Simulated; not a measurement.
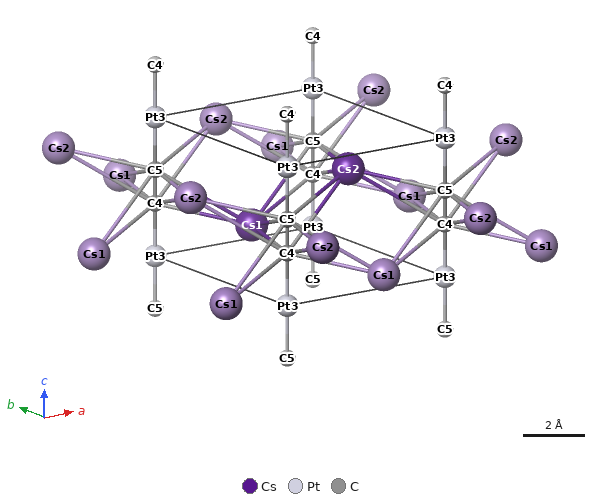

**Figure 1.** The structure (ball-and-stick view of the cell of the calculation, seen at an oblique angle; neighbours outside the cell are drawn fainter; atoms are numbered from 1 in the order of the input).

Single-point calculation, with input and output: Cs2PtC2

The run: single-point calculation of Cs2PtC2 (P-3m1, 5 atoms in the cell). Method and program: DFT PBE, spin-orbit coupling, plane waves, PAW.

The structure derives from an entry of the Crystallography Open Database. Figures and captions count atoms from 1; the log counts them from 0 in places.

Input
```yaml
crystal:
  lattice:
    - [5.6289232026, 0.0, 0.0]
    - [-2.8144616013, 4.8747904894, 0.0]
    - [0.0, 0.0, 5.2315865494]
  atoms:
    - { symbol: Cs, position: [0.3333333333, 0.6666666667, 0.2724745377] }
    - { symbol: Cs, position: [0.6666666667, 0.3333333333, 0.7275254623] }
    - { symbol: Pt, position: [0.0, 0.0, 0.0] }
    - { symbol: C, position: [0.0, 0.0, 0.3785099761] }
    - { symbol: C, position: [0.0, 0.0, 0.6214900239] }
basis:
  ecutwfc: 420
  ecutrho_ratio: 4
kpoints:
  mp_grid: { grid: [6, 6, 6] }
hamiltonian:
  xc: pbe
scf:
  occupations: { method: gaussian, width: 0.05 }
output:
  forces: true
  stress: true
  eigenvalues: true
  populations: true
  eigenstates:
    kpoints:
      - [0.0, -0.5, -0.5]
      - [0.010750451, -0.505375226, -0.5]
      - [-0.010750451, -0.494624774, -0.5]
      - [0.0, -0.490689836, -0.5]
      - [0.0, -0.509310164, -0.5]
      - [0.0, -0.5, -0.490008406]
      - [0.0, -0.5, -0.509991594]
      - [0.007601717, -0.497217578, -0.5]
      - [-0.007601717, -0.502782422, -0.5]
      - [0.007601717, -0.503800859, -0.492934876]
      - [-0.007601717, -0.496199141, -0.507065124]
      - [0.0, -0.49341672, -0.492934876]
      - [0.0, -0.50658328, -0.507065124]
      - [0.006206776, -0.497728162, -0.49423135]
      - [-0.006206776, -0.502271838, -0.50576865]
      - [0.0, 0.0, -0.5]
      - [0.010750451, -0.005375226, -0.5]
      - [-0.010750451, 0.005375226, -0.5]
      - [0.0, 0.009310164, -0.5]
      - [0.0, -0.009310164, -0.5]
      - [0.0, 0.0, -0.490008406]
      - [0.0, 0.0, -0.509991594]
      - [0.007601717, 0.002782422, -0.5]
      - [-0.007601717, -0.002782422, -0.5]
      - [0.007601717, -0.003800859, -0.492934876]
      - [-0.007601717, 0.003800859, -0.507065124]
      - [0.0, 0.00658328, -0.492934876]
      - [0.0, -0.00658328, -0.507065124]
      - [0.006206776, 0.002271838, -0.49423135]
      - [-0.006206776, -0.002271838, -0.50576865]
    de_dk: true
    e_range: [-1.031485299607, 1.028264391972]
magnetization:
  noncollinear: true
  spin_orbit: true
```

Machine: 8 threads of Arm Neoverse N1, 24 GiB of memory available, shared host.

Run as:
```bash
dft run input.yaml --threads 8 --pin off --max-ram 15360MiB --backend cpu --events-out ev --progress --plain --runs-dir out
```

Output
```
Engine: dft, aarch64-unknown-linux-gnu
Pseudopotentials: kind: paw_fr
Pseudopotential: Cs, paw_fr, valence charge 9, recommended cutoff 420 eV (normal), Cs.paw#standard-fr
Pseudopotential: Pt, paw_fr, valence charge 18, recommended cutoff 420 eV (normal), Pt.paw#standard-fr
Pseudopotential: C, paw_fr, valence charge 4, recommended cutoff 420 eV (normal), C.paw#standard-fr
Functional definition: PBE
  parameter kappa = 0.804
  parameter beta = 0.06672455060314922
  exchange = pbe_x(kappa = kappa, mu = beta*pi^2/3)
  correlation = pbe_c(beta = beta)
non-collinear run that drives no moment, with spin-orbit: no starting moment large enough to seed its density (crystal.atoms[].spin), no starting occupations that ask for one, no magnetisation constraint and no magnetic field, so the semilocal B_xc is pinned to zero
Crystal: 5 atoms, lattice volume = 143.554 Å³
Basis set: ecut = 420 eV, 2801 PW (Γ), exchange–correlation on 80×80×72 points (8 copies of the dense FFT grid, shifted against one another)
Bands: 54, of which v1, the nominal top of the filled ones, is band 44 counted from 1 (43 counted from 0)
Symmetry: 12 space group operations + 12 with time reversal
Magnetic group: BNS 164.86 (UNI 1316), of the structure as read, at distance tolerance 5.2e-5 Å
k-points: 34 of 216
Projection manifold: j_resolved (fully-relativistic pseudo-atomic orbitals)
Non-local potential: Cs, projectors of the file, l = 0: 3, l = 1: 4, l = 2: 4, l = 3: 4
Non-local potential: Pt, projectors of the file, l = 0: 3, l = 1: 4, l = 2: 4, l = 3: 2
Non-local potential: C, projectors of the file, l = 0: 2, l = 1: 4, l = 2: 2
PAW form: soft (Blöchl's): semilocal exchange-correlation on the pseudo side does not see the compensation charge
PAW one-centre angular grid: Cs, 194 points (default); XC on 64 Gauss nodes
PAW one-centre angular grid: Pt, 590 points (default); XC on 64 Gauss nodes
PAW one-centre angular grid: C, 110 points (default); XC on 64 Gauss nodes
Initial density: superposition of atomic densities (chi_scale 0.1, normalization cell, long waves kept (reshape's long-wave potential 0.00 eV rms))
Initial wavefunctions: pseudopotential atomic-orbital guess
Functional: x = pbe(κ = 0.804, μ = 0.2195149727645171), c = pbe(β = 0.06672455060314922)
SCF iter   1: F=—  HF=-24416.983020 eV  |F-HF|=—  |Δ(HF+E_count)|=         —  Δρ=1.51e-1  dr2=6.40e1  dr2_m=0.00e0 (ungated)  ethr=3.10e-3  |M|=0.00e0 ∫|m|=0.00e0 μB  |m|>n=0.0e0 m-floor=0.0e0 τ_xc=0.0e0  β_m=0.30  ⟨swp⟩=11.0  Hψ=5526  notcnv=0  defer=8
preconditioner: auto → Kerker (q_TF=auto, 2.240 Å⁻¹)  [metal: Δε(μ)=0.012 eV  Ē_g=8.911 eV  σ=0.050 eV  W_gap=0.14  n_scr=26 (ndim 8)  ℏωp=17.5 eV  f_vac=0.000  D(μ)=2.94/eV (n_scr^D=20)]
spin=Noncollinear: Kerker preconditioning applied to the charge; magnetization (m_x, m_y, m_z) channels mix plain (no charge-response kernel on spin).
SCF iter   2: F=—  HF=-24410.012982 eV  |F-HF|=—  |Δ(HF+E_count)|=    6.97e0  Δρ=3.28e-2  dr2=1.18e0  dr2_m=0.00e0 (ungated)  ethr=3.10e-3  |M|=0.00e0 ∫|m|=0.00e0 μB  |m|>n=0.0e0 m-floor=0.0e0 τ_xc=0.0e0  β_m=0.31  ⟨swp⟩=3.5  Hψ=2356  notcnv=0  defer=152
preconditioner: auto → Resta (q_TF=auto, 2.240 Å⁻¹)  ε∞=4.7  [insulator: Δε(μ)=0.789 eV  Ē_g=9.108 eV  σ=0.050 eV  W_gap=1.00  n_scr=26 (ndim 8)  ℏωp=17.5 eV  f_vac=0.000  D(μ)=0.00/eV (n_scr^D=0)  ε∞_Penn≈4.7]
spin=Noncollinear: Resta preconditioning applied to the charge; magnetization (m_x, m_y, m_z) channels mix plain (no charge-response kernel on spin).
SCF iter   3: F=—  HF=-24409.876850 eV  |F-HF|=—  |Δ(HF+E_count)|=   1.36e-1  Δρ=2.20e-2  dr2=4.80e-1  dr2_m=0.00e0 (ungated)  ethr=2.69e-3  |M|=0.00e0 ∫|m|=0.00e0 μB  |m|>n=0.0e0 m-floor=0.0e0 τ_xc=0.0e0  β_m=0.63  ⟨swp⟩=1.2  Hψ=1095  notcnv=0  defer=152
SCF iter   4: F=—  HF=-24409.846331 eV  |F-HF|=—  |Δ(HF+E_count)|=   3.05e-2  Δρ=5.40e-3  dr2=7.77e-2  dr2_m=0.00e0 (ungated)  ethr=1.09e-3  |M|=0.00e0 ∫|m|=0.00e0 μB  |m|>n=0.0e0 m-floor=0.0e0 τ_xc=0.0e0  β_m=0.72  ⟨swp⟩=2.2  Hψ=1459  notcnv=0  defer=168
SCF iter   5: F=—  HF=-24409.845004 eV  |F-HF|=—  |Δ(HF+E_count)|=   1.33e-3  Δρ=1.92e-3  dr2=1.44e-2  dr2_m=0.00e0 (ungated)  ethr=1.77e-4  |M|=0.00e0 ∫|m|=0.00e0 μB  |m|>n=0.0e0 m-floor=0.0e0 τ_xc=0.0e0  β_m=0.86  ⟨swp⟩=2.0  Hψ=1346  notcnv=0  defer=182
SCF iter   6: F=—  HF=-24409.848224 eV  |F-HF|=—  |Δ(HF+E_count)|=   3.22e-3  Δρ=5.92e-4  dr2=1.37e-3  dr2_m=0.00e0 (ungated)  ethr=3.28e-5  |M|=0.00e0 ∫|m|=0.00e0 μB  |m|>n=0.0e0 m-floor=0.0e0 τ_xc=0.0e0  β_m=0.93  ⟨swp⟩=2.0  Hψ=1513  notcnv=0  defer=182
SCF iter   7: F=—  HF=-24409.848974 eV  |F-HF|=—  |Δ(HF+E_count)|=   7.50e-4  Δρ=1.43e-4  dr2=7.30e-5  dr2_m=0.00e0 (ungated)  ethr=3.12e-6  |M|=0.00e0 ∫|m|=0.00e0 μB  |m|>n=0.0e0 m-floor=0.0e0 τ_xc=0.0e0  β_m=0.97  ⟨swp⟩=2.0  Hψ=1341  notcnv=0  defer=182
SCF iter   8: F=—  HF=-24409.849037 eV  |F-HF|=—  |Δ(HF+E_count)|=   6.29e-5  Δρ=3.79e-5  dr2=2.91e-6  dr2_m=0.00e0 (ungated)  ethr=1.66e-7  |M|=0.00e0 ∫|m|=0.00e0 μB  |m|>n=0.0e0 m-floor=0.0e0 τ_xc=0.0e0  β_m=0.98  ⟨swp⟩=2.0  Hψ=1327  notcnv=0  defer=182
SCF iter   9: F=—  HF=-24409.849115 eV  |F-HF|=—  |Δ(HF+E_count)|=   7.89e-5  Δρ=9.34e-6  dr2=1.04e-7  dr2_m=0.00e0 (ungated)  ethr=6.62e-9  |M|=0.00e0 ∫|m|=0.00e0 μB  |m|>n=0.0e0 m-floor=0.0e0 τ_xc=0.0e0  β_m=0.99  ⟨swp⟩=2.0  Hψ=1346  notcnv=0  defer=182
SCF iter  10: F=—  HF=-24409.849116 eV  |F-HF|=—  |Δ(HF+E_count)|=   1.92e-7  Δρ=1.18e-6  dr2=2.39e-9  dr2_m=0.00e0 (ungated)  ethr=2.35e-10  |M|=0.00e0 ∫|m|=0.00e0 μB  |m|>n=0.0e0 m-floor=0.0e0 τ_xc=0.0e0  β_m=1.00  ⟨swp⟩=2.0  Hψ=1438  notcnv=0  defer=182
SCF iter  11: F=—  HF=-24409.849116 eV  |F-HF|=—  |Δ(HF+E_count)|=   7.56e-9  Δρ=2.28e-7  dr2=7.31e-11  dr2_m=0.00e0 (ungated)  ethr=5.43e-12  |M|=0.00e0 ∫|m|=0.00e0 μB  |m|>n=0.0e0 m-floor=0.0e0 τ_xc=0.0e0  β_m=1.00  ⟨swp⟩=2.0  Hψ=1390  notcnv=0  defer=182
SCF iter  12: F=—  HF=-24409.849116 eV  |F-HF|=—  |Δ(HF+E_count)|=  1.64e-10  Δρ=9.45e-8  dr2=2.03e-11  dr2_m=0.00e0 (ungated)  ethr=1.00e-12  |M|=0.00e0 ∫|m|=0.00e0 μB  |m|>n=0.0e0 m-floor=0.0e0 τ_xc=0.0e0  β_m=1.00  ⟨swp⟩=16.3  Hψ=5924  notcnv=0
SCF iter  13: F=-24409.849116 eV  HF=-24409.849116 eV  |F-HF|=0.00e0  |Δ(HF+E_count)|=  7.28e-12  Δρ=3.61e-8  dr2=2.89e-12  dr2_m=0.00e0 (ungated)  ethr=1.00e-12  |M|=0.00e0 ∫|m|=0.00e0 μB  |m|>n=0.0e0 m-floor=0.0e0 τ_xc=0.0e0  ⟨swp⟩=5.8  Hψ=3781  notcnv=0
SCF 1 converged in 13 iterations: F = -24409.849116 eV  dr2 = 2.89e-12
  greatest PAW one-centre occupation: 1.000 electrons in one spin orbital (limit 2), on the Pt atom at site 2 (counted from 0), in its partial waves of l = 0
```

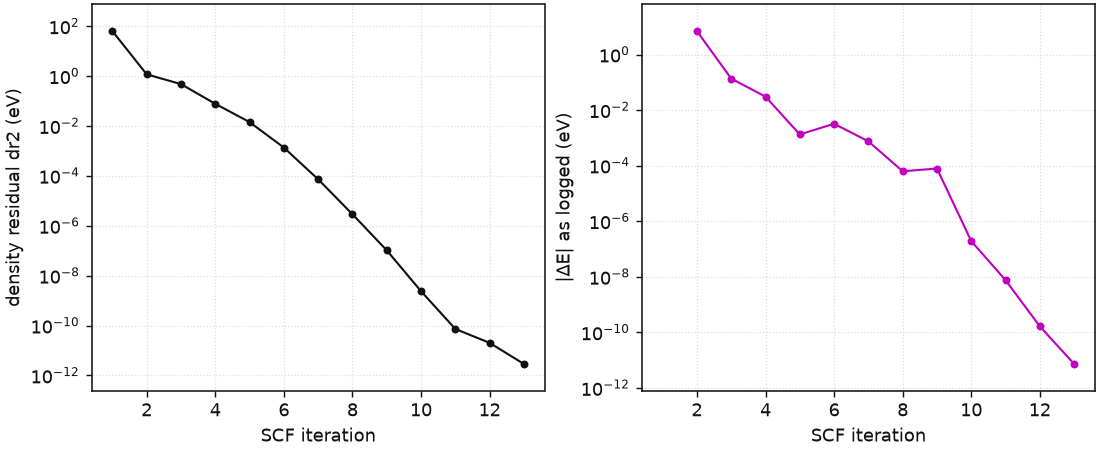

**Figure 2.** Convergence of the self-consistent field: density residual dr2 and size of the energy change against the SCF iteration. The residual falls at every step.

```
NSCF: frozen V_eff on 30 k-points
SCF converged after 13 iterations
Magnetization: |M| = 0.0000 μB,  M = (+0.0000, +0.0000, +0.0000) μB
Absolute magnetization: 0.0000 μB (∫|m|)
  site 0: m = (+0.0000, +0.0000, +0.0000) μB, |m| = 0.0000 μB  (R = 1.36 Å)
  site 1: m = (+0.0000, +0.0000, +0.0000) μB, |m| = 0.0000 μB  (R = 1.36 Å)
  site 2: m = (+0.0000, +0.0000, +0.0000) μB, |m| = 0.0000 μB  (R = 0.82 Å)
  site 3: m = (+0.0000, +0.0000, +0.0000) μB, |m| = 0.0000 μB  (R = 0.52 Å)
  site 4: m = (+0.0000, +0.0000, +0.0000) μB, |m| = 0.0000 μB  (R = 0.52 Å)
Free energy (F): -24409.849116 eV
Harris-Foulkes:  -24409.849116 eV  (|F-HF|=0.00e0)
Internal energy: -24409.849116 eV  (E = F + TS)
E sigma→0 (E₀):  -24409.849116 eV
Fermi energy:    7.648154 eV
--- Per-component energies (eV) ---
  E_band       = -474.456711
  E_kinetic    = 1100.947575
  E_local      = -4125.349692  (includes V_loc(G=0)·N_el)
  E_nonlocal   = 302.888467
  E_hartree    = 1630.908496
  E_xc         = -707.106548
  E_vxc        = -675.326913  (∫ρ·V_xc dr)
  E_paw        = -19820.329356  (= ΣΔE_a)
  E_vpaw       = -339.433224  (= ΣTr[D̂ρ^β])
  E_aug_tail   = 0.000180  (compensation charges beyond the density's cutoff)
  E_ewald      = -2791.808237
  E_smearing   = -0.000000  (= −TS)
  E_closure    = -0.000000  (closes the sum)
  Σ components = -24409.849116   (vs F -24409.849116, Δ=0.00e0)
--- Forces (eV/Å), atoms counted from 1 ---
  atom   1  Cs     0.00000000     0.00000000    -0.00070885
  atom   2  Cs     0.00000000    -0.00000000     0.00070885
  atom   3  Pt     0.00000000     0.00000000     0.00000000
  atom   4  C     -0.00000000     0.00000000    -0.11680819
  atom   5  C      0.00000000    -0.00000000     0.11680819
  max |Σ_I F_I| component: 3.94e-30 eV/Å
--- Stress (GPa, compression-positive) ---
        1.195088      -0.000000      -0.000000
       -0.000000       1.195088       0.000000
       -0.000000       0.000000       0.763249
  P = ⅓ Tr σ = 1.0511 GPa (10.511 kbar)
--- Band table (eV; the first three rows and the last of 34) ---
  k-point 0: bands = ["-90.0232", "-90.0232", "-55.3858", "-55.3858", "-40.6384", "-40.6384", "-40.2362", "-40.2362", "-15.1063", "-15.1063", "-14.9029", "-14.9029", "-6.5569", "-6.5569", "-3.2674", "-3.2674", "-2.7996", "-2.7996", "-1.7959", "-1.7959", "-1.6970", "-1.6970", "-1.1733", "-1.1733", "-1.1179", "-1.1179", "0.6345", "0.6345", "1.6549", "1.6549", "4.0857", "4.0857", "4.1562", "4.1562", "4.2602", "4.2602", "4.3300", "4.3300", "5.0801", "5.0801", "5.3281", "5.3281", "6.0061", "6.0061", "9.3559", "9.3559", "10.0913", "10.0913", "10.6158", "10.6158", "10.9703", "10.9703", "11.3100", "11.3100"]
  k-point 1: bands = ["-90.0232", "-90.0232", "-55.3858", "-55.3858", "-40.6384", "-40.6384", "-40.2362", "-40.2362", "-15.0938", "-15.0938", "-14.9139", "-14.9139", "-6.5085", "-6.5085", "-3.2448", "-3.2448", "-2.8380", "-2.8380", "-1.7758", "-1.7758", "-1.6620", "-1.6620", "-1.2067", "-1.2067", "-1.1925", "-1.1925", "-0.1616", "-0.1616", "2.6068", "2.6068", "3.4792", "3.4792", "3.6624", "3.6624", "4.7939", "4.7939", "4.8404", "4.8404", "5.3286", "5.3286", "5.6264", "5.6264", "6.0101", "6.0101", "9.6109", "9.6109", "9.7716", "9.7716", "10.0773", "10.0773", "10.3575", "10.3575", "11.5443", "11.5443"]
  k-point 2: bands = ["-90.0232", "-90.0232", "-55.3858", "-55.3858", "-40.6384", "-40.6384", "-40.2362", "-40.2362", "-15.0623", "-15.0623", "-14.9425", "-14.9425", "-6.4048", "-6.4048", "-3.1775", "-3.1775", "-2.9379", "-2.9379", "-1.7100", "-1.7100", "-1.5680", "-1.5680", "-1.3749", "-1.3749", "-1.2971", "-1.2971", "-0.9504", "-0.9504", "3.0534", "3.0534", "3.2406", "3.2406", "3.7943", "3.7943", "4.9789", "4.9789", "5.0822", "5.0822", "5.9443", "5.9443", "6.2113", "6.2113", "6.4934", "6.4934", "8.7268", "8.7268", "9.0375", "9.0375", "10.2824", "10.2824", "11.0756", "11.0756", "11.3805", "11.3805"]
  k-point 33: bands = ["-90.0232", "-90.0232", "-55.3858", "-55.3858", "-40.6384", "-40.6384", "-40.2362", "-40.2362", "-14.9953", "-14.9953", "-14.9951", "-14.9951", "-6.4147", "-6.4147", "-3.1951", "-3.1951", "-3.1294", "-3.1294", "-2.0023", "-2.0023", "-1.7034", "-1.7034", "-1.4513", "-1.4513", "-1.1428", "-1.1428", "-0.7139", "-0.7139", "3.0444", "3.0444", "3.1671", "3.1671", "4.4948", "4.4948", "4.9182", "4.9182", "5.2870", "5.2870", "5.9659", "5.9659", "6.7821", "6.7821", "7.1522", "7.1522", "8.5823", "8.5823", "8.8134", "8.8134", "11.1826", "11.1826", "11.2101", "11.2101", "11.5706", "11.5706"]
--- Löwdin populations: 5 sites ---
  site symbol       q [e]
     0     Cs      8.2059
     1     Cs      8.2059
     2     Pt     18.1478
     3      C      4.5858
     4      C      4.5858
  spilling = 0.006113 (of n_electrons = 44.000000)
```

File populations.tsv
```
# site	symbol	l	j	q
# orbitals = lowdin
# n_electrons = 44.000000
# spilling = 0.006113
0	Cs	0_5S	0.5	1.937109
0	Cs	0_6S	0.5	0.320705
0	Cs	1_5P	0.5	1.985924
0	Cs	1_5P	1.5	3.962125
1	Cs	0_5S	0.5	1.937109
1	Cs	0_6S	0.5	0.320705
1	Cs	1_5P	0.5	1.985924
1	Cs	1_5P	1.5	3.962125
2	Pt	0_5S	0.5	1.966572
2	Pt	0_6S	0.5	1.100648
2	Pt	1_5P	0.5	1.997731
2	Pt	1_5P	1.5	3.992518
2	Pt	2_5D	1.5	3.717317
2	Pt	2_5D	2.5	5.372967
3	C	0_2S	0.5	1.219874
3	C	1_2P	0.5	1.111587
3	C	1_2P	1.5	2.254322
4	C	0_2S	0.5	1.219874
4	C	1_2P	0.5	1.111587
4	C	1_2P	1.5	2.254322
```

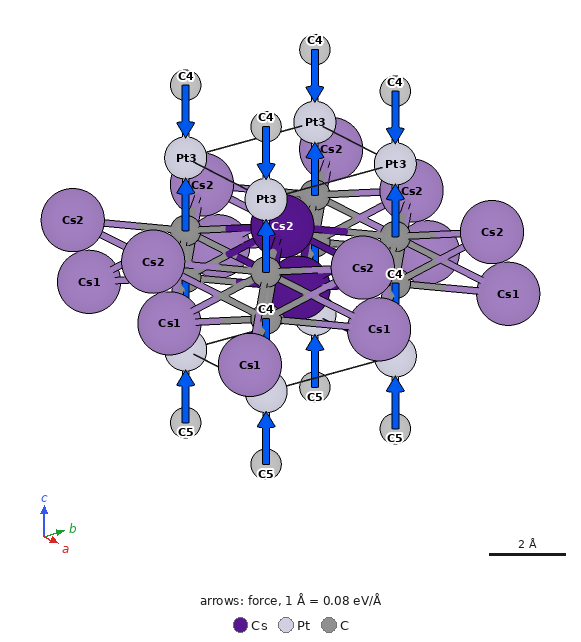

**Figure 3.** Forces on the atoms as blue arrows (ball-and-stick view of the cell of the calculation, seen slightly off an axis; neighbours outside the cell are drawn fainter; atoms are numbered from 1 in the order of the input). The largest act on C4, C5 (0.12 eV/Å). The geometry is not a stationary point of this energy.

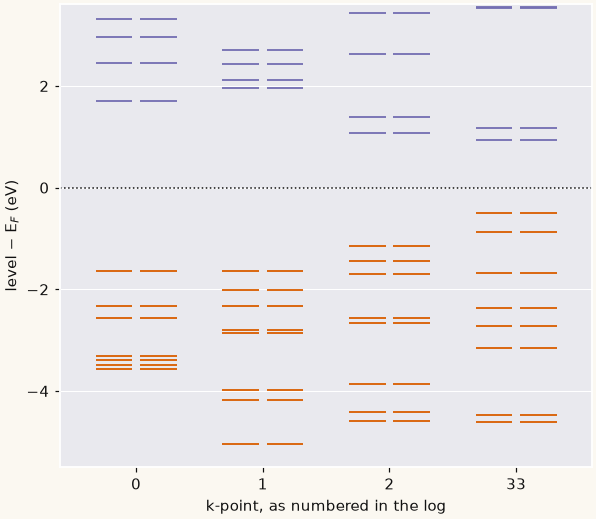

**Figure 4.** Kohn–Sham levels near the Fermi level (dotted) at the few k-points that the log prints; levels within 0.02 eV of each other stand side by side. Among these points the highest filled and lowest empty levels are 1.43 eV apart; the gap on the full mesh, 0.86 eV, has an edge at a point that isn't printed.

Results in brief

- outcome: converged
- space group (tolerance 0.01 Å): P-3m1 (164)
- electrons treated: 44
- free energy: −24409.8491 eV
- Fermi energy: 7.648 eV
- gap on the k-point mesh: 0.86 eV
- net moment of the cell: 0.00 μB
- integrated absolute moment: 0.00 μB
- pressure: 1.05 GPa
- largest force (length of the vector): 0.117 eV/Å
- wall time: 34 s (CPU time 4.4 min)
- peak memory: 1.4 GiB
